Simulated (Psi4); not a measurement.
# BH (SMILES [BH]): a chain of runs

Aim: a geometry optimisation (HF/6-311G**), then the harmonic vibrations of BH. 

The results are computed with Psi4 1.11.

**What was measured.**

From Huber and Herzberg, Constants of Diatomic Molecules, for the gas: bond length 1.2324 Å.

The results are compared with them further down.

## Step 1: Starting point

The species is BH (2 atoms), meant as a singlet with charge 0. As SMILES, `[BH]`. Geometry: the measured bond length. The run starts from this shape.

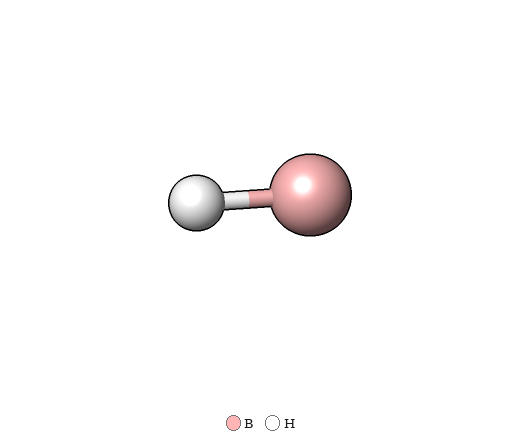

The structure, seen from a chosen angle (boron pink, hydrogen white).

## Step 2: A structure relaxation at HF/6-311G(d,p) (density fitting) (run 1)

Input file bh.xyz:

```xyz
2
BH
B      0.000000     0.000000     0.000000
H      0.000000     0.000000     1.232400
```

Input file run.py:

```python
import numpy as np
from ase.calculators.psi4 import Psi4
from ase.io import read
from ase.optimize import LBFGS

atoms = read('bh.xyz')
calc = Psi4(atoms=atoms, method='scf', basis='6-311G**', memory='1600MB', num_threads=1, charge=0, multiplicity=1, label='bh', reference='rhf')
atoms.calc = calc

opt = LBFGS(atoms)
done = opt.run(fmax=0.02, steps=60)
print('converged:', done)
for s, p in zip(atoms.symbols, atoms.positions):
    print(f'{s:2s} {p[0]:12.6f} {p[1]:12.6f} {p[2]:12.6f}')
```

Command:

```bash
$ python run.py
```

bh.dat:

```text
[...]
  Running in c1 symmetry.
[...]
  Nuclear repulsion =    2.161356578050186
[...]
  Multiplicity = 1
[...]
  Nalpha       = 3
  Nbeta        = 3
[...]
    Number of basis functions: 24
[...]
   @DF-RHF iter   1:   -25.12183801322694   -6.60925e-01   3.19136e-03 DIIS/ADIIS
[...]
   @DF-RHF iter   8:   -25.12744578963714   -1.62359e-12   5.22965e-09 DIIS
[...]
    Orbital Energies [Eh]
    ---------------------
    Doubly Occupied:
       1A     -7.681290     2A     -0.649529     3A     -0.345644
    Virtual:
       4A      0.058777     5A      0.058777     6A      0.208534
       7A      0.346155     8A      0.461449     9A      0.461449
      10A      0.464559    11A      0.679623    12A      0.990486
      13A      0.990486    14A      1.039316    15A      1.039316
      16A      1.299015    17A      1.874945    18A      1.874945
      19A      2.056549    20A      2.056549    21A      2.099920
      22A      2.569731    23A      2.791757    24A     14.978357
[...]
  @DF-RHF Final Energy:   -25.12744578963714
   => Energetics <=
    Nuclear Repulsion Energy =              2.1613565780501860
    One-Electron Energy =                 -37.2246788576848076
    Two-Electron Energy =                   9.9358764899974741
    Total Energy =                        -25.1274457896371430
[...]
 Multipole Moments:
 ------------------------------------------------------------------------------------
     Multipole            Electronic (a.u.)      Nuclear  (a.u.)        Total (a.u.)
 ------------------------------------------------------------------------------------
 L = 1.  Multiply by 2.5417464519 to convert [e a0] to [Debye]
 Dipole X            :         -0.0000000            0.0000000           -0.0000000
 Dipole Y            :         -0.0000000            0.0000000           -0.0000000
 Dipole Z            :         -0.4746249            1.1492916            0.6746667
 Magnitude           :                                                    0.6746667
[...]
  -Total Gradient:
     Atom            X                  Y                   Z
    ------   -----------------  -----------------  -----------------
       1        0.000000000000    -0.000000000000     0.000027961887
       2       -0.000000000000     0.000000000000    -0.000027961887
[...]
```

On the terminal:

```text
Step     Time          Energy          fmax
LBFGS:    0 hh:mm:ss     -683.751944        0.166404
LBFGS:    1 hh:mm:ss     -683.752508        0.070176
LBFGS:    2 hh:mm:ss     -683.752627        0.001438
converged: True
B      0.000000    -0.000000     0.004111
H     -0.000000     0.000000     1.228289
```

Run time: 2.5 s. Hardware: 1 thread of Intel Xeon Platinum 8259CL at 2.50GHz (Skylake/Cascade Lake), shared host; peak memory 0.21 GiB.

Step by step:

```csv
step,energy from the first frame kept (eV),largest force (eV/Å)
0,0.0000,0.1664
1,-0.0006,0.0702
2,-0.0007,0.0014
```

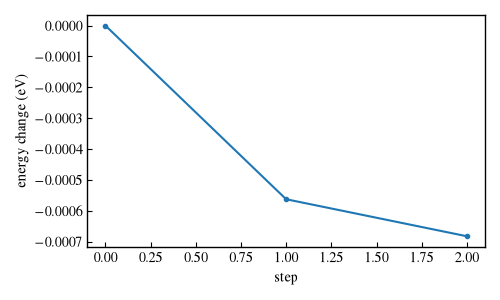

Energy along the run.

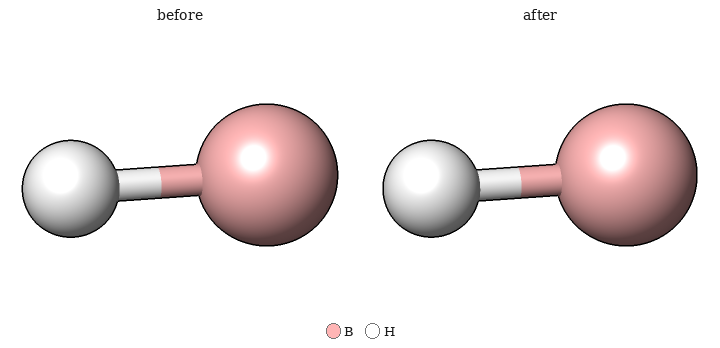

Before and after, at one scale.

After the run. Bond lengths: B1–H2 1.224 Å.

## Step 3: Vibrational wavenumbers at HF/6-311G(d,p) (density fitting) (run 2)

Input file run_ase.py:

```python
import numpy as np
from ase.calculators.psi4 import Psi4
from ase import Atoms
from ase.vibrations import Vibrations

atoms = Atoms(['B', 'H'], positions=[
    [0.000000, 0.000000, 0.000690],
    [0.000000, 0.000000, 1.224868],
])
calc = Psi4(atoms=atoms, method='scf', basis='6-311G**', memory='1600MB', num_threads=1, charge=0, multiplicity=1, label='calc')
atoms.calc = calc

vib = Vibrations(atoms, delta=0.02)
vib.run()
vib.summary()
```

Command:

```bash
$ python run_ase.py
```

calc.dat:

```text
[...]
  Running in c1 symmetry.
[...]
  Nuclear repulsion =    2.126613758923563
[...]
  Multiplicity = 1
[...]
  Nalpha       = 3
  Nbeta        = 3
[...]
    Number of basis functions: 24
[...]
   @DF-RHF iter   1:   -25.12164651077038   -6.63665e-01   3.20785e-03 ADIIS/DIIS
[...]
   @DF-RHF iter   8:   -25.12729866156170   -1.48148e-12   5.17151e-09 DIIS
[...]
    Orbital Energies [Eh]
    ---------------------
    Doubly Occupied:
       1A     -7.683943     2A     -0.644485     3A     -0.346255
    Virtual:
       4A      0.058345     5A      0.058345     6A      0.207039
       7A      0.347380     8A      0.460885     9A      0.460885
      10A      0.463844    11A      0.669907    12A      0.989438
      13A      0.989438    14A      1.038683    15A      1.038683
      16A      1.295874    17A      1.864391    18A      1.864391
      19A      2.054027    20A      2.054027    21A      2.102270
      22A      2.553304    23A      2.785255    24A     14.960087
[...]
  @DF-RHF Final Energy:   -25.12729866156170
   => Energetics <=
    Nuclear Repulsion Energy =              2.1266137589235625
    One-Electron Energy =                 -37.1584583309525769
    Two-Electron Energy =                   9.9045459104673128
    Total Energy =                        -25.1272986615617029
[...]
 Multipole Moments:
 ------------------------------------------------------------------------------------
     Multipole            Electronic (a.u.)      Nuclear  (a.u.)        Total (a.u.)
 ------------------------------------------------------------------------------------
 L = 1.  Multiply by 2.5417464519 to convert [e a0] to [Debye]
 Dipole X            :         -0.0000000            0.0000000           -0.0000000
 Dipole Y            :          0.0000000            0.0000000            0.0000000
 Dipole Z            :         -0.5171713            1.1680678            0.6508965
 Magnitude           :                                                    0.6508965
[...]
  -Total Gradient:
     Atom            X                  Y                   Z
    ------   -----------------  -----------------  -----------------
       1       -0.000000000000     0.000000000000    -0.007686563183
       2        0.000000000000    -0.000000000000     0.007686563183
[...]
```

On the terminal:

```text
---------------------
  #    meV     cm^-1
---------------------
  0    0.0i      0.0i
  1    0.0       0.0
  2    0.0       0.0
  3    2.7      21.7
  4    2.7      21.7
  5  307.5    2480.5
---------------------
Zero-point energy: 0.156 eV
```

Run time: 6.3 s. Hardware: 1 thread of Intel Xeon Platinum 8259CL at 2.50GHz (Skylake/Cascade Lake), shared host; peak memory 0.23 GiB.

## Step 4: Summary of results

| quantity | value |
| --- | --- |
| run 1, HF/6-311G**: total energy at the end | -25.12745 Eh |
| run 1, HF/6-311G**: dipole moment | 1.71 D |
| run 1, HF/6-311G**: HOMO energy | -9.41 eV |
| run 1, HF/6-311G**: LUMO energy | 1.60 eV |
| run 1, HF/6-311G**: HOMO–LUMO gap | 11.00 eV |
| run 1, HF/6-311G**: bond length | 1.224 Å |

The optimisation (run 1, HF/6-311G**) took 2 steps and changed the energy by -0.001 eV. The measured bond length is 1.232 Å (Huber and Herzberg, Constants of Diatomic Molecules); the computed value is 0.008 Å (0.7 %) too low.
